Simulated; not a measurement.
Field-gradient calculation of AlSbO$_{3}$

System: AlSbO$_{3}$ (20 atoms in the cell).
Method: DFT, PBE, plane waves, PAW, no spin polarisation.

The structure derives from a Materials Project entry. Figures and captions count atoms from 1; the log counts them from 0 in places.

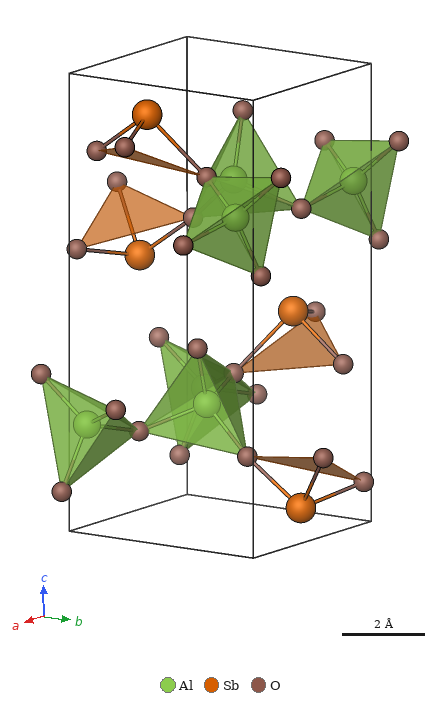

**Figure 1.** The input geometry (polyhedral view of the cell of the calculation, seen at an oblique angle; polyhedra are completed across the faces of the cell).

**Results in brief**

```tsv
quantity	value
outcome	converged
space group (tolerance 0.01 Å)	P1 (1)
electrons treated	144
free energy	−34909.0267 eV
Fermi energy	4.153 eV
gap on the k-point mesh	3.99 eV
pressure	0.17 GPa
field gradient V_zz (10²¹ V/m²)	Al −1.77, Al −1.69, Al −1.68, Al −1.75, Sb −38.70, Sb −38.93, Sb −38.90, Sb −38.62 (the first 8 of 20 sites)
largest force (length of the vector)	0.157 eV/Å
hardware	2 threads of Arm Neoverse V1, 112 GiB of memory available, shared host
wall time	51 s (CPU time 100 s)
peak memory	0.86 GiB
```

**Remarks**

Settings chosen away from the usual ones: scf.occupations.width = null, scf.occupations.method = "tetrahedron_uncorrected", kpoints.mp_grid.shift = [0.5, 0.5, 0.5]. Warnings of the run: the field gradients leave out spin–orbit coupling.

**Input file**
```yaml
crystal:
  lattice:
    - [5.1181045009, 0.0, 0.0]
    - [0.0076249632, 5.5032118893, 0.0]
    - [0.0080914059, 0.0166370098, 11.5302958607]
  atoms:
    - { symbol: Al, position: [0.997507, 0.902025, 0.737642] }
    - { symbol: Al, position: [0.501305, 0.428248, 0.262747] }
    - { symbol: Al, position: [0.498336, 0.571792, 0.761515] }
    - { symbol: Al, position: [0.002565, 0.098194, 0.238967] }
    - { symbol: Sb, position: [0.489983, 0.056981, 0.565514] }
    - { symbol: Sb, position: [0.008334, 0.581315, 0.43518] }
    - { symbol: Sb, position: [0.990945, 0.418006, 0.93375] }
    - { symbol: Sb, position: [0.510433, 0.944569, 0.066933] }
    - { symbol: O, position: [0.651199, 0.473563, 0.398825] }
    - { symbol: O, position: [0.847245, 0.94399, 0.600581] }
    - { symbol: O, position: [0.153218, 0.057641, 0.101841] }
    - { symbol: O, position: [0.348202, 0.526016, 0.897648] }
    - { symbol: O, position: [0.477059, 0.338105, 0.662856] }
    - { symbol: O, position: [0.025308, 0.863571, 0.337231] }
    - { symbol: O, position: [0.975624, 0.135071, 0.836533] }
    - { symbol: O, position: [0.523061, 0.661627, 0.163531] }
    - { symbol: O, position: [0.666302, 0.166114, 0.201635] }
    - { symbol: O, position: [0.833845, 0.640304, 0.797751] }
    - { symbol: O, position: [0.165955, 0.359181, 0.299319] }
    - { symbol: O, position: [0.333571, 0.833688, 0.700003] }
kpoints:
  mp_grid: { grid: [5, 4, 2], shift: [0.5, 0.5, 0.5] }
scf:
  occupations: { method: tetrahedron_uncorrected }
hamiltonian:
  xc: pbe
  pseudopotentials: { kind: paw }
output:
  forces: true
  stress: true
  populations: true
  efg:
    quadrupole_moments_barn: { Al: 0.1466, Sb: -0.543, O: -0.02558 }
    contact_densities: true
```

Command:
```bash
dft run input.yaml --threads 2 --pin off --max-ram 5120MiB --backend cpu --events-out ev --progress --plain --runs-dir out
```

**Log**
```
band count auto-derived: 94 (N_el = 144.0; filled up to band 72; 92 by the electrons, moments and atoms)
Sb: output.efg is read without spin–orbit coupling, which moves field gradients at and beside such atoms by some per cent and up to a factor of two; PAW files take it under magnetization.noncollinear and magnetization.spin_orbit
Engine: dft, aarch64-unknown-linux-gnu
Pseudopotentials: kind: paw
Pseudopotential: Al, paw, valence charge 3, recommended cutoff 420 eV (normal), Al.paw
Pseudopotential: Sb, paw, valence charge 15, recommended cutoff 420 eV (normal), Sb.paw
Pseudopotential: O, paw, valence charge 6, recommended cutoff 420 eV (normal), O.paw
Functional definition: PBE
  parameter kappa = 0.804
  parameter beta = 0.06672455060314922
  exchange = pbe_x(kappa = kappa, mu = beta*pi^2/3)
  correlation = pbe_c(beta = beta)
Crystal: 20 atoms, lattice volume = 324.762 Å³
Basis set: ecut = 420 eV, 6375 PW (Γ), exchange–correlation on 72×80×160 points (8 copies of the dense FFT grid, shifted against one another)
Bands: 94, of which v1, the nominal top of the filled ones, is band 72 counted from 1 (71 counted from 0)
Symmetry: 1 space group operations
Space group: P1 (ITA 1), of the structure as read, at distance tolerance 6.9e-5 Å
k-points: 20 of 40 (time reversal used)
Non-local potential: Al, projectors of the file, l = 0: 2, l = 1: 2, l = 2: 1
Non-local potential: Sb, projectors of the file, l = 0: 2, l = 1: 2, l = 2: 2, l = 3: 2
Non-local potential: O, projectors of the file, l = 0: 2, l = 1: 2, l = 2: 1
PAW form: soft (Blöchl's): semilocal exchange-correlation on the pseudo side does not see the compensation charge
PAW one-centre angular grid: Al, 110 points (default); XC on 64 Gauss nodes
PAW one-centre angular grid: Sb, 590 points (default); XC on 64 Gauss nodes
PAW one-centre angular grid: O, 110 points (default); XC on 64 Gauss nodes
Initial density: superposition of atomic densities (neutral atoms: chi_scale 0, normalization atom), corrected by the library's trained network
Initial wavefunctions: pseudopotential atomic-orbital guess
Functional: x = pbe(κ = 0.804, μ = 0.2195149727645171), c = pbe(β = 0.06672455060314922)
SCF iter   1: F=—  HF=-34909.024968 eV  |F-HF|=—  |Δ(HF+E_count)|=         —  Δρ=1.97e-3  dr2=7.88e-3  ethr=1.77e-3  ⟨swp⟩=6.0  Hψ=7950  notcnv=0  defer=109
preconditioner: auto → Resta (q_TF=auto, 2.382 Å⁻¹)  ε∞=3.5  [insulator: Δε(μ)=3.976 eV  Ē_g=13.323 eV  n_scr=70 (ndim 8)  ℏωp=21.0 eV  f_vac=0.093  ε∞_Penn≈3.5]
SCF iter   2: F=—  HF=-34909.025769 eV  |F-HF|=—  |Δ(HF+E_count)|=   8.01e-4  Δρ=1.04e-3  dr2=1.57e-3  ethr=5.47e-6  ⟨swp⟩=2.9  Hψ=3792  notcnv=0  defer=308
SCF iter   3: F=—  HF=-34909.027118 eV  |F-HF|=—  |Δ(HF+E_count)|=   1.35e-3  Δρ=3.18e-4  dr2=2.44e-4  ethr=1.09e-6  ⟨swp⟩=2.0  Hψ=3144  notcnv=0  defer=308
SCF iter   4: F=—  HF=-34909.027302 eV  |F-HF|=—  |Δ(HF+E_count)|=   1.85e-4  Δρ=1.21e-4  dr2=3.90e-5  ethr=1.70e-7  ⟨swp⟩=3.0  Hψ=2661  notcnv=0  defer=308
SCF iter   5: F=—  HF=-34909.026736 eV  |F-HF|=—  |Δ(HF+E_count)|=   5.66e-4  Δρ=5.86e-5  dr2=9.61e-6  ethr=2.71e-8  ⟨swp⟩=2.3  Hψ=2597  notcnv=0  defer=308
SCF iter   6: F=—  HF=-34909.026742 eV  |F-HF|=—  |Δ(HF+E_count)|=   5.72e-6  Δρ=1.39e-5  dr2=6.65e-7  ethr=6.67e-9  ⟨swp⟩=3.2  Hψ=2967  notcnv=0  defer=308
SCF iter   7: F=—  HF=-34909.026743 eV  |F-HF|=—  |Δ(HF+E_count)|=   9.04e-7  Δρ=1.28e-5  dr2=4.55e-7  ethr=4.62e-10  ⟨swp⟩=3.0  Hψ=2876  notcnv=0  defer=308
SCF iter   8: F=-34909.026743 eV  HF=-34909.026743 eV  |F-HF|=1.23e-8  |Δ(HF+E_count)|=   3.24e-8  Δρ=2.69e-6  dr2=2.17e-8  ethr=6.94e-11  ⟨swp⟩=8.1  Hψ=9617  notcnv=0
SCF 1 converged in 8 iterations: F = -34909.026743 eV  dr2 = 2.17e-8
  greatest PAW one-centre occupation: 0.997 electrons in one spin orbital (limit 2), on the Sb atom at site 5 (counted from 0), in its partial waves of l = 2
SCF converged after 8 iterations
Free energy (F): -34909.026743 eV
Harris-Foulkes:  -34909.026743 eV  (|F-HF|=1.23e-8)
Internal energy: -34909.026743 eV  (E = F + TS)
E sigma→0 (E₀):  -34909.026743 eV
Fermi energy:    4.152662 eV
--- Per-component energies (eV) ---
  E_band       = -1136.667203
  E_kinetic    = 3040.963907
  E_local      = -12995.605085  (includes V_loc(G=0)·N_el)
  E_nonlocal   = 2072.060643
  E_hartree    = 5405.348197
  E_xc         = -1599.224380
  E_vxc        = -1631.126478  (∫ρ·V_xc dr)
  E_paw        = -22077.520961  (= ΣΔE_a)
  E_vpaw       = -2433.697464  (= ΣTr[D̂ρ^β])
  E_aug_tail   = 0.029793  (compensation charges beyond the density's cutoff)
  E_ewald      = -8755.078856
  E_smearing   = -0.000000  (= −TS)
  E_closure    = 0.000000  (closes the sum)
  Σ components = -34909.026743   (vs F -34909.026743, Δ=0.00e0)
--- Forces (eV/Å), atoms counted from 1 ---
  atom   1  Al     0.00518214     0.00290030     0.02286136
  atom   2  Al     0.00136221     0.00053608    -0.02673233
  atom   3  Al    -0.00545024     0.00257445    -0.00639592
  atom   4  Al     0.00245997    -0.00582146     0.00124000
  atom   5  Sb     0.07678454     0.08922455     0.10382495
  atom   6  Sb    -0.06968657     0.07103992    -0.10550411
  atom   7  Sb     0.08122309    -0.06751273    -0.09737299
  atom   8  Sb    -0.08054751    -0.09325760     0.09585216
  atom   9  O      0.03840188     0.00447638    -0.00390713
  atom  10  O     -0.02532762     0.03853099     0.00985204
  atom  11  O      0.02561847    -0.04310285     0.01217199
  atom  12  O     -0.04352189    -0.00534104    -0.00372411
  atom  13  O     -0.00701241    -0.06117639    -0.08895766
  atom  14  O     -0.00955248    -0.06280954     0.09032611
  atom  15  O      0.00459002     0.06136321     0.08774981
  atom  16  O      0.00497327     0.05558262    -0.08231975
  atom  17  O      0.01014914     0.00789401     0.03646036
  atom  18  O     -0.01431083     0.01897678    -0.04190105
  atom  19  O      0.01719300    -0.01343616    -0.03744100
  atom  20  O     -0.01252633    -0.00063534     0.03388357
  max |Σ_I F_I| component: 3.37e-5 eV/Å
--- Stress (GPa, compression-positive) ---
        0.104507      -0.007450      -0.002171
       -0.007451       0.063852       0.004396
       -0.002171       0.004396       0.352511
  P = ⅓ Tr σ = 0.1736 GPa (1.736 kbar)
--- PAW observables at the nuclei: V_zz in 10²¹ V/m², potentials from the cell's mean, atoms counted from 1 ---
  atom   1  Al V_zz =    -1.771192   η = 0.2421   by run symmetry: allowed   C_q = -6.2785 MHz
            electrostatic potential = -1227.947225 V   contact ρ = 10079.890410 e/Å³
  atom   2  Al V_zz =    -1.693006   η = 0.3247   by run symmetry: allowed   C_q = -6.0013 MHz
            electrostatic potential = -1227.963956 V   contact ρ = 10079.886246 e/Å³
  atom   3  Al V_zz =    -1.679986   η = 0.3063   by run symmetry: allowed   C_q = -5.9552 MHz
            electrostatic potential = -1227.978876 V   contact ρ = 10079.887919 e/Å³
  atom   4  Al V_zz =    -1.753923   η = 0.2425   by run symmetry: allowed   C_q = -6.2173 MHz
            electrostatic potential = -1227.948449 V   contact ρ = 10079.891500 e/Å³
  atom   5  Sb V_zz =   -38.701538   η = 0.6077   by run symmetry: allowed   C_q = +508.1389 MHz
            electrostatic potential = -8404.270055 V   contact ρ = 1350134.617082 e/Å³
  atom   6  Sb V_zz =   -38.929844   η = 0.6170   by run symmetry: allowed   C_q = +511.1365 MHz
            electrostatic potential = -8404.343708 V   contact ρ = 1350137.102363 e/Å³
  atom   7  Sb V_zz =   -38.901172   η = 0.6181   by run symmetry: allowed   C_q = +510.7600 MHz
            electrostatic potential = -8404.351511 V   contact ρ = 1350136.802486 e/Å³
  atom   8  Sb V_zz =   -38.616034   η = 0.6105   by run symmetry: allowed   C_q = +507.0162 MHz
            electrostatic potential = -8404.267666 V   contact ρ = 1350134.243088 e/Å³
  atom   9  O  V_zz =    +7.312824   η = 0.1674   by run symmetry: allowed   C_q = -4.5231 MHz
            electrostatic potential = -621.495563 V   contact ρ = 2157.129468 e/Å³
  atom  10  O  V_zz =    +7.046993   η = 0.2849   by run symmetry: allowed   C_q = -4.3587 MHz
            electrostatic potential = -621.389987 V   contact ρ = 2157.209931 e/Å³
  atom  11  O  V_zz =    +7.064640   η = 0.2906   by run symmetry: allowed   C_q = -4.3696 MHz
            electrostatic potential = -621.395640 V   contact ρ = 2157.209840 e/Å³
  atom  12  O  V_zz =    +7.344237   η = 0.1760   by run symmetry: allowed   C_q = -4.5426 MHz
            electrostatic potential = -621.513235 V   contact ρ = 2157.127973 e/Å³
  atom  13  O  V_zz =    +9.426910   η = 0.1833   by run symmetry: allowed   C_q = -5.8307 MHz
            electrostatic potential = -621.764093 V   contact ρ = 2155.643251 e/Å³
  atom  14  O  V_zz =    +9.473238   η = 0.1714   by run symmetry: allowed   C_q = -5.8594 MHz
            electrostatic potential = -621.793971 V   contact ρ = 2155.629293 e/Å³
  atom  15  O  V_zz =    +9.465076   η = 0.1690   by run symmetry: allowed   C_q = -5.8544 MHz
            electrostatic potential = -621.797487 V   contact ρ = 2155.633999 e/Å³
  atom  16  O  V_zz =    +9.418371   η = 0.1825   by run symmetry: allowed   C_q = -5.8255 MHz
            electrostatic potential = -621.758565 V   contact ρ = 2155.654033 e/Å³
  atom  17  O  V_zz =    -7.262558   η = 0.5085   by run symmetry: allowed   C_q = +4.4920 MHz
            electrostatic potential = -620.860967 V   contact ρ = 2155.556579 e/Å³
  atom  18  O  V_zz =    -7.031969   η = 0.4391   by run symmetry: allowed   C_q = +4.3494 MHz
            electrostatic potential = -620.958374 V   contact ρ = 2155.530997 e/Å³
  atom  19  O  V_zz =    -7.032216   η = 0.4346   by run symmetry: allowed   C_q = +4.3496 MHz
            electrostatic potential = -620.957972 V   contact ρ = 2155.528271 e/Å³
  atom  20  O  V_zz =    -7.256718   η = 0.5042   by run symmetry: allowed   C_q = +4.4884 MHz
            electrostatic potential = -620.872483 V   contact ρ = 2155.553953 e/Å³
--- Band table (eV; the first three rows and the last of 20) ---
  k-point 0: bands = ["-23.6680", "-23.6655", "-23.6361", "-23.6338", "-23.5890", "-23.5816", "-23.5528", "-23.5451", "-23.5407", "-23.5396", "-23.5067", "-23.5041", "-23.4680", "-23.4596", "-23.4280", "-23.4207", "-23.4166", "-23.4144", "-23.3371", "-23.3293", "-13.9422", "-13.9020", "-13.3274", "-13.2881", "-12.6484", "-12.5900", "-12.4969", "-12.4426", "-12.1978", "-12.1745", "-12.0660", "-12.0299", "-3.7047", "-3.6359", "-3.2717", "-3.2019", "-1.5312", "-1.5028", "-0.3251", "-0.2826", "-0.1734", "-0.1080", "0.1996", "0.3305", "0.5443", "0.7034", "0.9161", "1.0239", "1.0984", "1.2021", "1.7684", "1.8667", "2.1314", "2.1585", "2.4065", "2.4956", "2.6161", "2.7102", "2.8425", "2.9437", "3.0299", "3.1079", "3.2346", "3.3551", "3.4224", "3.4623", "3.5518", "3.6640", "3.7878", "3.8746", "4.0503", "4.0996", "8.4194", "8.6530", "8.9635", "9.0052", "9.1229", "9.2656", "10.1899", "10.5466", "10.7467", "10.8158", "10.9939", "11.1940", "12.0958", "12.7813", "13.1406", "13.2748", "13.4986", "13.6190", "13.9059", "14.0425", "14.0857", "14.2458"]
  k-point 1: bands = ["-23.6680", "-23.6655", "-23.6361", "-23.6338", "-23.5890", "-23.5816", "-23.5528", "-23.5451", "-23.5407", "-23.5396", "-23.5067", "-23.5041", "-23.4680", "-23.4596", "-23.4280", "-23.4207", "-23.4166", "-23.4144", "-23.3371", "-23.3293", "-13.9421", "-13.9021", "-13.3273", "-13.2882", "-12.6484", "-12.5902", "-12.4968", "-12.4424", "-12.1965", "-12.1764", "-12.0648", "-12.0304", "-3.7065", "-3.6333", "-3.2745", "-3.1997", "-1.5310", "-1.5030", "-0.3252", "-0.2818", "-0.1764", "-0.1049", "0.1981", "0.3322", "0.5410", "0.7041", "0.9189", "1.0247", "1.0965", "1.2020", "1.7703", "1.8652", "2.1241", "2.1627", "2.4121", "2.4946", "2.6135", "2.7132", "2.8409", "2.9431", "3.0315", "3.1058", "3.2358", "3.3532", "3.4247", "3.4614", "3.5494", "3.6665", "3.7869", "3.8741", "4.0542", "4.0963", "8.4197", "8.6504", "8.9670", "9.0088", "9.1186", "9.2657", "10.1955", "10.5404", "10.7384", "10.8215", "10.9957", "11.1930", "12.0995", "12.7785", "13.1358", "13.2788", "13.4997", "13.6202", "13.9041", "14.0527", "14.0901", "14.2414"]
  k-point 2: bands = ["-23.6681", "-23.6656", "-23.6359", "-23.6336", "-23.5892", "-23.5817", "-23.5527", "-23.5450", "-23.5409", "-23.5397", "-23.5068", "-23.5041", "-23.4680", "-23.4597", "-23.4280", "-23.4205", "-23.4167", "-23.4144", "-23.3371", "-23.3292", "-13.8028", "-13.7808", "-13.3494", "-13.3331", "-12.7045", "-12.6814", "-12.5763", "-12.5320", "-12.1704", "-12.1516", "-12.0682", "-12.0538", "-3.5507", "-3.5184", "-3.2519", "-3.2209", "-1.1144", "-1.0717", "-0.4288", "-0.4142", "-0.2808", "-0.2295", "-0.1379", "0.0360", "0.5142", "0.5374", "0.8384", "1.0770", "1.2910", "1.3506", "1.6536", "1.9415", "2.0542", "2.1895", "2.4287", "2.4799", "2.5744", "2.7365", "2.7868", "2.8632", "2.9409", "3.0123", "3.2215", "3.2744", "3.3666", "3.4267", "3.5492", "3.6674", "3.8823", "3.9614", "4.0284", "4.1527", "8.7196", "8.7652", "9.0527", "9.1854", "9.3977", "9.5669", "9.9380", "10.1615", "10.6514", "10.8588", "11.0017", "11.1665", "12.3903", "12.6671", "12.8033", "12.8442", "13.3437", "13.5233", "13.7378", "13.9264", "14.1819", "14.2628"]
  k-point 19: bands = ["-23.6683", "-23.6659", "-23.6348", "-23.6325", "-23.5895", "-23.5820", "-23.5517", "-23.5440", "-23.5410", "-23.5398", "-23.5065", "-23.5038", "-23.4682", "-23.4599", "-23.4278", "-23.4203", "-23.4169", "-23.4145", "-23.3372", "-23.3293", "-13.4584", "-13.4467", "-13.3940", "-13.3831", "-12.8533", "-12.8285", "-12.7602", "-12.7300", "-12.1764", "-12.1353", "-12.1078", "-12.0779", "-3.5709", "-3.5485", "-3.4101", "-3.3889", "-0.9650", "-0.9499", "-0.9060", "-0.8868", "0.2846", "0.3123", "0.4131", "0.4469", "0.5723", "0.6062", "0.7126", "0.7251", "1.5502", "1.5730", "1.7141", "1.7814", "2.1049", "2.1628", "2.3800", "2.4226", "2.6185", "2.6629", "2.7549", "2.8230", "3.0130", "3.0810", "3.1733", "3.2133", "3.4355", "3.5049", "3.5101", "3.5616", "3.8620", "3.9286", "4.0427", "4.1151", "8.1382", "8.2090", "8.5601", "8.6384", "9.6830", "9.7358", "10.1209", "10.1444", "11.0876", "11.1132", "11.3066", "11.3207", "12.6024", "12.6039", "12.9345", "12.9730", "13.3551", "13.4369", "13.6664", "13.7476", "14.2029", "14.2193"]
--- Löwdin populations: 20 sites ---
  site symbol       q [e]
     0     Al      1.7463
     1     Al      1.7448
     2     Al      1.7448
     3     Al      1.7461
     4     Sb     13.4848
     5     Sb     13.4879
     6     Sb     13.4883
     7     Sb     13.4846
     8      O      6.8546
     9      O      6.8507
    10      O      6.8509
    11      O      6.8549
    12      O      6.8517
    13      O      6.8546
    14      O      6.8547
    15      O      6.8515
    16      O      6.8383
    17      O      6.8431
    18      O      6.8433
    19      O      6.8387
  spilling = 0.006149 (of n_electrons = 144.000000)
```

**File populations.tsv**
```
# site	symbol	l	j	q
# orbitals = lowdin
# n_electrons = 144.000000
# spilling = 0.006149
0	Al	0_3S	-	0.530268
0	Al	1_3P	-	1.216059
1	Al	0_3S	-	0.529495
1	Al	1_3P	-	1.215285
2	Al	0_3S	-	0.529341
2	Al	1_3P	-	1.215418
3	Al	0_3S	-	0.530159
3	Al	1_3P	-	1.215931
4	Sb	0_5S	-	1.671179
4	Sb	1_5P	-	1.820840
4	Sb	2_4D	-	9.992752
5	Sb	0_5S	-	1.672797
5	Sb	1_5P	-	1.822209
5	Sb	2_4D	-	9.992923
6	Sb	0_5S	-	1.672651
6	Sb	1_5P	-	1.822737
6	Sb	2_4D	-	9.992920
7	Sb	0_5S	-	1.671087
7	Sb	1_5P	-	1.820715
7	Sb	2_4D	-	9.992750
8	O	0_2S	-	1.718234
8	O	1_2P	-	5.136326
9	O	0_2S	-	1.721568
9	O	1_2P	-	5.129165
10	O	0_2S	-	1.721561
10	O	1_2P	-	5.129326
11	O	0_2S	-	1.718116
11	O	1_2P	-	5.136758
12	O	0_2S	-	1.676599
12	O	1_2P	-	5.175087
13	O	0_2S	-	1.677020
13	O	1_2P	-	5.177549
14	O	0_2S	-	1.677160
14	O	1_2P	-	5.177563
15	O	0_2S	-	1.676836
15	O	1_2P	-	5.174705
16	O	0_2S	-	1.669553
16	O	1_2P	-	5.168749
17	O	0_2S	-	1.668968
17	O	1_2P	-	5.174115
18	O	0_2S	-	1.668920
18	O	1_2P	-	5.174373
19	O	0_2S	-	1.669547
19	O	1_2P	-	5.169174
```

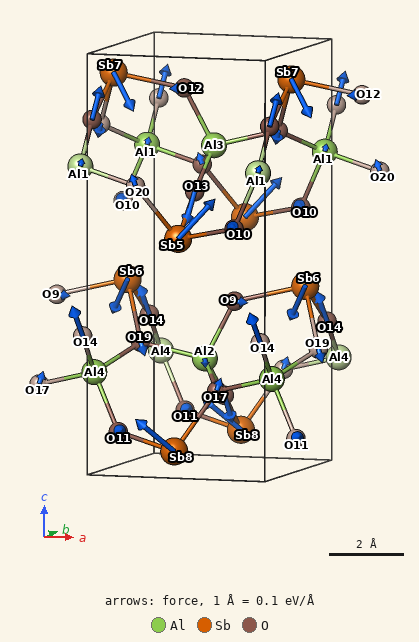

**Figure 2.** Forces on the atoms as blue arrows (ball-and-stick view of the cell of the calculation, seen slightly off an axis; neighbours outside the cell are drawn fainter; atoms are numbered from 1 in the order of the input); the smallest are left out. The largest act on Sb5, Sb8 (0.16 eV/Å); Sb6, Sb7 (0.15 eV/Å); O13, O14, O15 (0.11 eV/Å); O16 (0.10 eV/Å), among others. The geometry is not a stationary point of this energy.

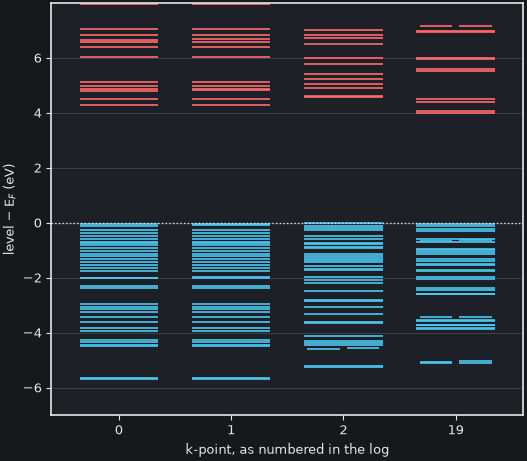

**Figure 3.** Kohn–Sham levels near the Fermi level (dotted) at the few k-points that the log prints; levels within 0.02 eV of each other stand side by side. Among these points the highest filled and lowest empty levels are 3.99 eV apart, which is the gap on the mesh.
